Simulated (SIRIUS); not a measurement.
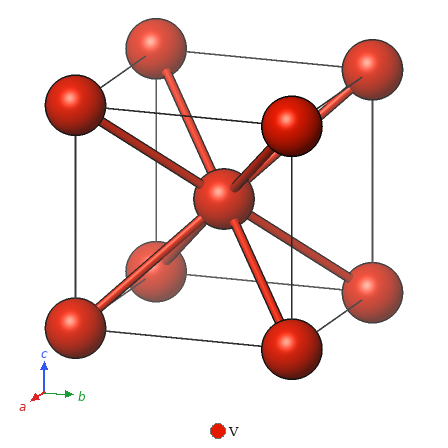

System: V, space group Im-3m (No. 229). The picture shows the conventional cell.

Starting cell:
```xyz
1
Lattice="-1.5144 1.5144 1.5144 1.5144 -1.5144 1.5144 1.5144 1.5144 -1.5144" Properties=species:S:1:pos:R:3 pbc="T T T"
V     0.0000    0.0000    0.0000
```

Calculation (SIRIUS 7.12.0): all-electron LAPW DFT, collinear spins; energies at scaled volumes of the given cell, shape and fractions fixed, counted from the fit's minimum, third-order Birch-Murnaghan fit. Level: RPBE, collinear spin.

- k mesh: 12×12×12
- occupations: Fermi–Dirac
- smearing width: 0.05 eV
- potentials: all electron FP LAPW
- program settings: basis apw+lo standard, gk cutoff 3.68 1/bohr, pw cutoff 20 1/bohr

Describe the result: the energy against volume. The volume takes the values 13.06, 13.34, 13.61, 13.89, 14.17, 14.45, 14.72 Å³/atom.

A third-order Birch–Murnaghan fit gives V0 = 13.77 Å³/atom, B0 = 170 GPa and B′ = 3.9. The energy is 21.58 meV/atom at volume 13.06 Å³/atom and 31.28 meV/atom at 14.72 Å³/atom; the lowest computed point is at volume 13.89 Å³/atom (0.52 meV/atom), in a single well.

| volume (Å³/atom) | energy (meV/atom) |
| --- | --- |
| 13.06 | 21.58 |
| 13.34 | 7.78 |
| 13.61 | 1.05 |
| 13.89 | 0.52 |
| 14.17 | 5.75 |
| 14.45 | 16.16 |
| 14.72 | 31.28 |

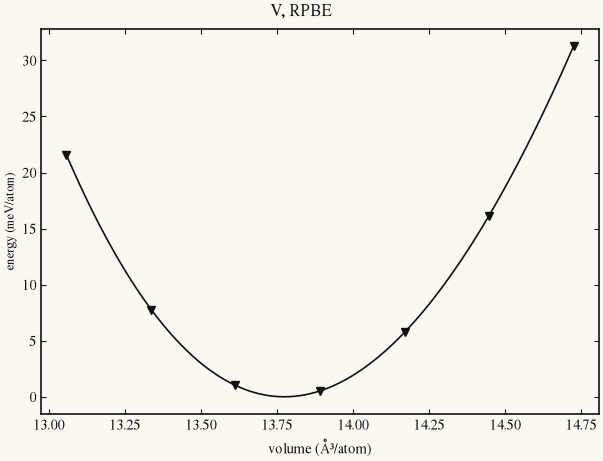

The RPBE equation of state behind this took 4.2 min of wall time on one thread of Arm Neoverse V1. The host was shared, so the time is rough.
